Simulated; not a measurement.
# ZnS: infrared lines

ZnS in the cubic space group F4̄3m; a = 5.389 Å. Zone-centre modes computed with r²SCAN by linear response (a plane-wave cutoff of 500 eV and 8 × 8 × 8 k-points), at the computed lattice constants. Each line is drawn with a width of 6 cm⁻¹, chosen for the plot; the lines are those of transverse modes, and the longitudinal ones of polar modes lie higher.

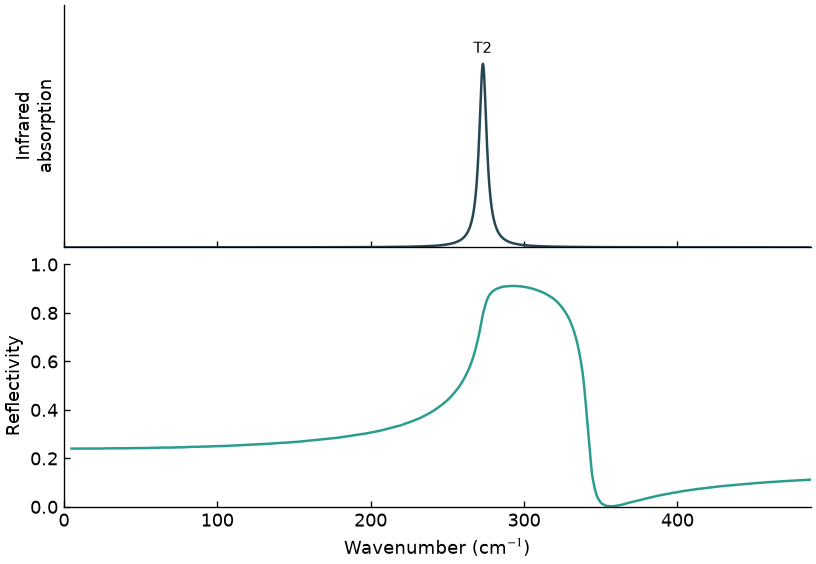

With two atoms in the primitive cell there are 3 optical modes. The two transverse ones lie at 273.2 cm⁻¹; the longitudinal one is lifted by its electric field. The vibrations raise the dielectric constant from 5.43 (electrons alone) to 8.52. By the Lyddane–Sachs–Teller relation the longitudinal partner of the single infrared mode then lies at 342 cm⁻¹. More than 80 % of the light is reflected from about 275 to 325 cm⁻¹: the reststrahlen band. The reflectivity treats each mode as an oscillator whose damping is assumed to be 2 % of its frequency.

Measured cost: 23 s on 4 threads of AMD EPYC 9B14 (Zen 4), shared host (DFPT phonons, r2SCAN, ZnS, 2 atoms, k-mesh 8×8×8, cutoff 500 eV).
